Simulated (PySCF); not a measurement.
**hydroxy acetaldehyde (C₂H₄O₂): NMR shifts, electronic excitations and K edges in gas and solvents**

Aim: compute the NMR shifts, electronic excitations and K edges of hydroxy acetaldehyde (C₂H₄O₂) (`O=CCO`), and see what a dielectric continuum does where one was used.

Computed with PySCF 2.14.0, with density-fitted response routines of our own, on a single molecule, in the gas phase or a continuum. Atoms count from 0, in the outputs and in this text.

**Measured values to compare with.**

NIST CCCBDB Release 22 (SRD 101), experimental dipoles reports, for the gas: dipole moment 2.34 D.

The runs below are set against these values where they give the same quantity.

## Step 1: Starting geometry

8 atoms, charge 0, multiplicity 1; geometry from: GFN2-xTB.

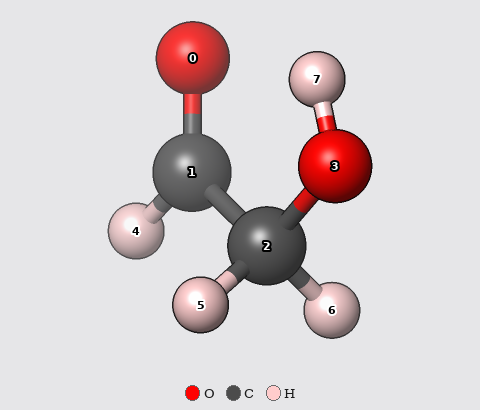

The starting geometry (oxygen red, carbon dark grey, hydrogen pink), atoms numbered.

## Step 2: Relaxing the molecule at PBE0-D3(BJ)/def2-SVP

The job: settings as JSON, then the geometry in Å.

```
{"job": {"xc": "PBE0", "basis": "def2-SVP", "d3": "d3bj", "grid": 1, "kind": "geom"}, "charge": 0, "multiplicity": 1}
O      0.950352     1.450214     0.145962
C      0.908053     0.285206    -0.140913
C     -0.355025    -0.523706    -0.053949
O     -1.434232     0.240021     0.392307
H      1.793467    -0.273464    -0.488915
H     -0.572000    -0.940000    -1.048968
H     -0.181653    -1.369249     0.628286
H     -1.099905     1.140391     0.541625
```

Log:

```text
step   0  E = -228.62045362  max force = 0.018192
step   1  E = -228.62129615  max force = 0.006973
step   2  E = -228.62089839  max force = 0.010515
step   3  E = -228.62136902  max force = 0.005501
step   4  E = -228.62150187  max force = 0.002245
step   5  E = -228.62152275  max force = 0.000458
step   6  E = -228.62152406  max force = 0.000064
optimisation converged
```

Wall time 27 s (1 thread, shared host).

The steps of the relaxation: (the energy doesn't fall at every step)

```csv
step,energy from step 0 (eV),largest force component (eV/Å)
0,0.0000,0.9355
1,-0.0229,0.3586
2,-0.0121,0.5407
3,-0.0249,0.2829
4,-0.0285,0.1154
5,-0.0291,0.0236
6,-0.0291,0.0033
```

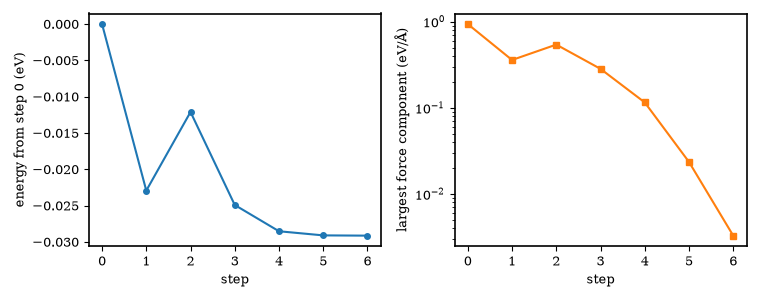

Energy and force, step by step.

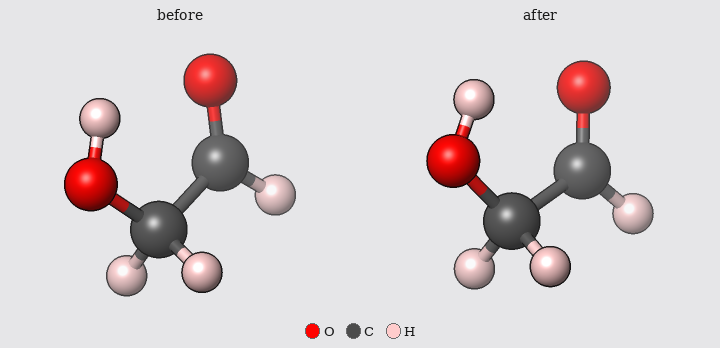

Before and after, at one scale.

Close pairs (by a distance rule), those that changed most:

```csv
bond,before (Å),after (Å),change (Å)
C2–O3,1.395,1.379,-0.017
C1–H4,1.103,1.117,+0.014
C2–H6,1.100,1.112,+0.011
C2–H5,1.100,1.111,+0.011
O0–C1,1.201,1.205,+0.004
C1–C2,1.502,1.501,-0.001
O3–H7,0.972,0.972,-0.000
```

The next job starts from the end point, and lists it.

```csv
at the end point,value
point group (found at 0.08 Å tolerance),Cs
"rotational constants (GHz, main isotopes)","18.555, 6.715, 5.087"
dipole moment (D),2.32
```

## Step 3: NMR shieldings: PBE0/pcSseg-1 in cyclohexane

The job: settings as JSON, then the geometry in Å.

```
{"job": {"kind": "nmr", "xc": "PBE0", "basis": "pcSseg-1", "solvent": "cyclohexane", "pop": true}, "charge": 0, "multiplicity": 1}
O      1.978879     1.080509    -0.559630
C      1.739399    -0.072733    -0.812759
C      0.359549    -0.636226    -0.632520
O     -0.523101     0.314656    -0.166110
H      2.527856    -0.769087    -1.189441
H      0.048766    -1.063267    -1.610513
H      0.448775    -1.507753     0.051677
H      0.001444     1.127337    -0.072444
```

Level: GIAO PBE0/pcSseg-1 NMR shielding, non-relativistic, IEF-PCM cyclohexane.

Log:

```text
coarse grid: 6824 points
cycle   1  E = -228.5833591486  dE =  5.946e-01  |g| = 8.871e-01  |ddm| = 2.368e+00
cycle   2  E = -228.2198446158  dE =  3.635e-01  |g| = 1.647e+00  |ddm| = 1.727e+00
cycle   3  E = -228.7222529951  dE = -5.024e-01  |g| = 1.812e-01  |ddm| = 1.299e+00
cycle   4  E = -228.7276376663  dE = -5.385e-03  |g| = 7.408e-02  |ddm| = 1.564e-01
cycle   5  E = -228.7285225628  dE = -8.849e-04  |g| = 1.200e-02  |ddm| = 4.845e-02
cycle   6  E = -228.7285522659  dE = -2.970e-05  |g| = 3.755e-03  |ddm| = 1.037e-02
cycle   7  E = -228.7285550363  dE = -2.770e-06  |g| = 7.395e-04  |ddm| = 3.062e-03
final grid: 66320 points
cycle   8  E = -228.7718881215  dE = -4.211e-06  |g| = 1.185e-02  |ddm| = 1.399e-02
cycle   9  E = -228.7718262308  dE =  6.189e-05  |g| = 2.190e-02  |ddm| = 1.945e-02
cycle  10  E = -228.7719128425  dE = -8.661e-05  |g| = 1.740e-03  |ddm| = 1.342e-02
cycle  11  E = -228.7719133832  dE = -5.407e-07  |g| = 1.800e-04  |ddm| = 1.037e-03
cycle  12  E = -228.7719133875  dE = -4.297e-09  |g| = 9.512e-05  |ddm| = 1.713e-04
cycle  13  E = -228.7719133894  dE = -1.859e-09  |g| = 1.123e-05  |ddm| = 7.475e-05
cycle  14  E = -228.7719133894  dE = -2.791e-11  |g| = 3.234e-06  |ddm| = 1.317e-05
converged SCF energy = -228.7719133894

GIAO shielding tensors (ppm)
atom      isotropic    diamagn.    paramagn.     s11        s22        s33       span
  0 O     -292.525     401.451    -693.976   -871.694   -428.234    422.352   1294.046
  1 C      -25.384     249.589    -274.973   -129.096    -41.778     94.721    223.817
  2 C      111.582     245.145    -133.563     71.451    114.295    149.000     77.549
  3 O      342.669     392.843     -50.174    302.459    345.311    380.236     77.777
  4 H       21.497      25.993      -4.496     20.037     21.113     23.340      3.303
  5 H       26.785      27.691      -0.906     22.507     26.010     31.836      9.329
  6 H       26.789      28.503      -1.714     22.512     26.012     31.843      9.331
  7 H       28.169      32.793      -4.624     17.736     25.542     41.230     23.495
```

Wall time 12 s (1 thread, shared host).

The references, computed at this level on geometries of the same kind, shield at (ppm): ¹H TMS 31.26, ¹³C TMS 184.8, ¹⁷O H2O 338.3. Their shielding less the atom's gives the shift. The references are single molecules in the same continuum, so shifts against H2O, NH3, PH3, H3PO4 or CFCl3 are not on the usual liquid scales and can be off by tens of ppm. Atoms listed in one row are averaged.

```csv
atoms,environment,σ (ppm),δ (ppm)
C1,aldehyde carbonyl carbon,-25.4,210.2
C2,"sp3 CH2 bonded to O, α to a carbonyl",111.6,73.2
H4,hydrogen on an aldehyde carbonyl carbon,21.50,9.76
"H5, H6","hydrogen on an sp3 CH2 bonded to O, α to a carbonyl",26.79,4.47
H7,hydrogen on an alcohol oxygen,28.17,3.09
O0,aldehyde oxygen,-292.5,630.8
O3,alcohol oxygen,342.7,-4.4
```

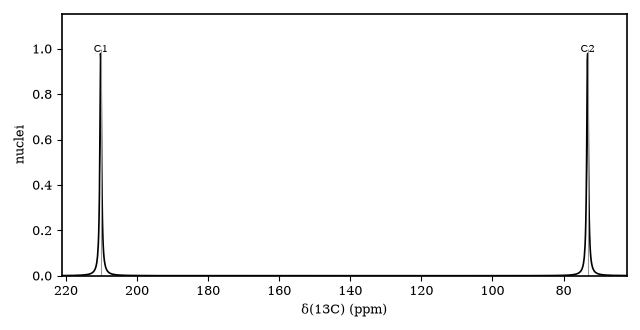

¹³C lines at the computed shifts, without couplings. Lines are broadened to a width of 0.55 ppm (Lorentzian).

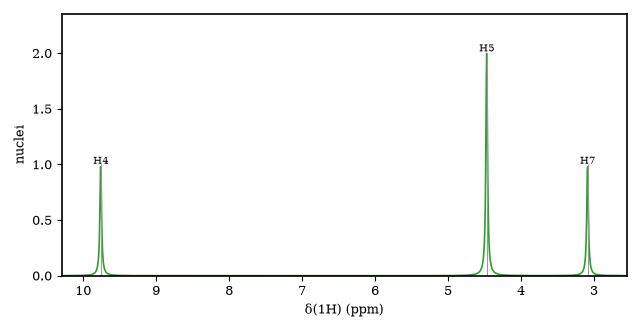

¹H lines at the computed shifts, without couplings. Lines are broadened to a width of 0.03 ppm (Lorentzian).

The run also stored atomic charges by several schemes (e):

```csv
atoms,Mulliken,IAO,Hirshfeld,ESP fit
O0,-0.39,-0.40,-0.22,-0.45
C1,0.18,0.25,0.14,0.35
C2,0.03,-0.09,0.00,0.26
O3,-0.45,-0.55,-0.24,-0.63
```

Mulliken charges:

```csv
atom,value (e)
O0,-0.39
C1,0.18
C2,0.03
O3,-0.45
H4,0.11
H5,0.14
H6,0.14
H7,0.24
```

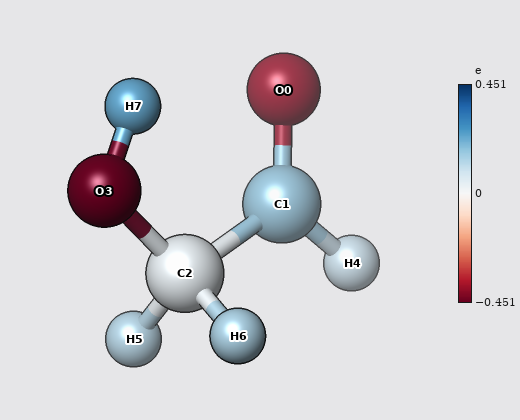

Mulliken charges, as colours on the atoms.

Mayer bond orders: O0–C1 1.96, C1–C2 0.99, C2–O3 1.02.

## Step 4: Shielding tensors: PBE0/pcSseg-1 in dimethylsulfoxide

Settings changed since step 3:

```diff
@@ -1,2 +1,2 @@
-{"job": {"kind": "nmr", "xc": "PBE0", "basis": "pcSseg-1", "solvent": "cyclohexane", "pop": true}, "charge": 0, "multiplicity": 1}
+{"job": {"kind": "nmr", "xc": "PBE0", "basis": "pcSseg-1", "solvent": "dimethylsulfoxide", "pop": false}, "charge": 0, "multiplicity": 1}
 O      1.978879     1.080509    -0.559630
```

Method: GIAO PBE0/pcSseg-1 NMR shielding, non-relativistic, IEF-PCM dimethylsulfoxide.

Log:

```text
coarse grid: 6824 points
cycle   1  E = -228.5987272909  dE =  5.793e-01  |g| = 8.690e-01  |ddm| = 2.368e+00
cycle   2  E = -228.3034623746  dE =  2.953e-01  |g| = 1.531e+00  |ddm| = 1.497e+00
cycle   3  E = -228.7300762031  dE = -4.266e-01  |g| = 1.611e-01  |ddm| = 1.100e+00
cycle   4  E = -228.7343508719  dE = -4.275e-03  |g| = 6.308e-02  |ddm| = 1.305e-01
cycle   5  E = -228.7349853982  dE = -6.345e-04  |g| = 1.039e-02  |ddm| = 4.014e-02
cycle   6  E = -228.7350076575  dE = -2.226e-05  |g| = 3.194e-03  |ddm| = 8.903e-03
cycle   7  E = -228.7350096540  dE = -1.997e-06  |g| = 5.918e-04  |ddm| = 2.443e-03
final grid: 66320 points
cycle   8  E = -228.7783207908  dE = -5.809e-06  |g| = 1.143e-02  |ddm| = 1.372e-02
cycle   9  E = -228.7782704717  dE =  5.032e-05  |g| = 2.025e-02  |ddm| = 1.778e-02
cycle  10  E = -228.7783438182  dE = -7.335e-05  |g| = 1.542e-03  |ddm| = 1.186e-02
cycle  11  E = -228.7783442382  dE = -4.200e-07  |g| = 1.600e-04  |ddm| = 8.928e-04
cycle  12  E = -228.7783442412  dE = -3.008e-09  |g| = 9.062e-05  |ddm| = 1.463e-04
cycle  13  E = -228.7783442429  dE = -1.686e-09  |g| = 8.602e-06  |ddm| = 6.619e-05
cycle  14  E = -228.7783442429  dE = -1.461e-11  |g| = 3.191e-06  |ddm| = 9.301e-06
converged SCF energy = -228.7783442429

GIAO shielding tensors (ppm)
atom      isotropic    diamagn.    paramagn.     s11        s22        s33       span
  0 O     -265.596     402.406    -668.002   -820.762   -401.613    425.588   1246.351
  1 C      -28.920     249.256    -278.176   -129.425    -53.846     96.513    225.938
  2 C      111.923     245.378    -133.456     71.978    115.226    148.564     76.586
  3 O      346.170     393.753     -47.583    306.189    348.893    383.428     77.240
  4 H       21.426      25.682      -4.256     20.141     20.845     23.292      3.151
  5 H       26.609      27.459      -0.849     22.309     25.792     31.728      9.419
  6 H       26.613      28.284      -1.671     22.313     25.793     31.734      9.421
  7 H       28.048      32.892      -4.845     17.495     25.311     41.337     23.842
```

It took 9.7 s on 1 thread, shared host.

In short: δ C1 214.4, C2 73.6, O0 608.7, O3 -3.1, H4 9.81, H5 4.63 ppm (means over like atoms).

## Step 5: Excited states and response: wB97X-D/def2-SVPD

Settings changed since step 4:

```diff
@@ -1,2 +1,2 @@
-{"job": {"kind": "nmr", "xc": "PBE0", "basis": "pcSseg-1", "solvent": "dimethylsulfoxide", "pop": false}, "charge": 0, "multiplicity": 1}
+{"job": {"kind": "uv", "xc": "wB97X-D", "basis": "def2-SVPD", "dynamic": true, "nstates": 6, "ntriplets": 0}, "charge": 0, "multiplicity": 1}
 O      1.978879     1.080509    -0.559630
```

With the program's defaults for keys left out, this is: TDDFT wB97X-D/def2-SVPD, vertical, gas phase, core orbitals frozen in the response.

Log:

```text
coarse grid: 6824 points
cycle   1  E = -228.5985854230  dE =  6.309e-01  |g| = 9.334e-01  |ddm| = 3.222e+00
cycle   2  E = -228.4078978404  dE =  1.907e-01  |g| = 1.418e+00  |ddm| = 1.861e+00
cycle   3  E = -228.7739416978  dE = -3.660e-01  |g| = 9.754e-02  |ddm| = 1.143e+00
cycle   4  E = -228.7751722087  dE = -1.231e-03  |g| = 6.359e-02  |ddm| = 1.123e-01
cycle   5  E = -228.7758909187  dE = -7.187e-04  |g| = 7.979e-03  |ddm| = 5.658e-02
cycle   6  E = -228.7759122273  dE = -2.131e-05  |g| = 2.011e-03  |ddm| = 1.838e-02
cycle   7  E = -228.7759141854  dE = -1.958e-06  |g| = 5.771e-04  |ddm| = 6.014e-03
final grid: 66320 points
cycle   8  E = -228.8180760064  dE = -5.721e-05  |g| = 3.399e-03  |ddm| = 6.055e-02
cycle   9  E = -228.8180768637  dE = -8.573e-07  |g| = 3.633e-03  |ddm| = 1.062e-02
cycle  10  E = -228.8180792293  dE = -2.366e-06  |g| = 7.366e-04  |ddm| = 3.100e-03
cycle  11  E = -228.8180793491  dE = -1.198e-07  |g| = 3.198e-04  |ddm| = 1.336e-03
cycle  12  E = -228.8180793763  dE = -2.714e-08  |g| = 6.989e-05  |ddm| = 4.529e-04
cycle  13  E = -228.8180793777  dE = -1.362e-09  |g| = 3.306e-05  |ddm| = 1.168e-04
cycle  14  E = -228.8180793780  dE = -3.240e-10  |g| = 6.344e-06  |ddm| = 4.969e-05
converged SCF energy = -228.8180793780

Static polarisability (au): isotropic 33.762, principal 26.698 35.676 38.911

Singlet excitations
state   eV       nm        f      main configurations
  1   4.6567    266.2   0.00012   H->L 0.98
  2   6.3442    195.4   0.04100   H-1->L 0.99
  3   8.0240    154.5   0.00026   H-2->L 0.95
  4   8.0734    153.6   0.01741   H->L+1 0.84
  5   8.0898    153.3   0.00033   H-1->L+1 0.58, H-1->L+2 0.32
  6   8.6218    143.8   0.05157   H-1->L+2 0.61, H-1->L+1 0.28
```

Wall time 18 s (1 thread, shared host).

Frontier orbitals and where they lie:

```csv
orbital,eV,atoms
HOMO−3,-13.30,"O0 53 %, C1 22 %, C2 9 %"
HOMO−2,-12.55,"O3 63 %, O0 13 %, C2 9 %"
HOMO−1,-10.38,"O3 65 %, C2 15 %, H5 6 %"
HOMO,-10.24,"O0 57 %, C1 16 %, C2 12 %"
LUMO,0.64,"C1 43 %, O0 35 %, C2 8 %"
LUMO+1,2.26,"C1 30 %, C2 23 %, H4 14 %"
LUMO+2,2.94,"O3 34 %, O0 20 %, H7 12 %"
```

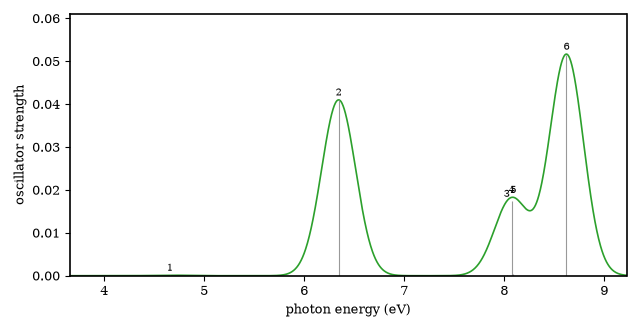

Absorption spectrum from the 6 singlet states computed; above the last one it falls off for lack of states. Lines are broadened to a width of 0.40 eV (Gaussian).

Ground-state properties from the same run:

```csv
property,computed,measured
dipole moment (D),2.63,2.34
polarisability (Å³),5.00,–
HOMO–LUMO gap (eV),10.88,–
−ε(HOMO) (eV),10.24,–
C6 with itself (au),534,–
```

Measured: gas; NIST CCCBDB Release 22 (SRD 101), experimental dipoles.

[end of part 1 of 2]
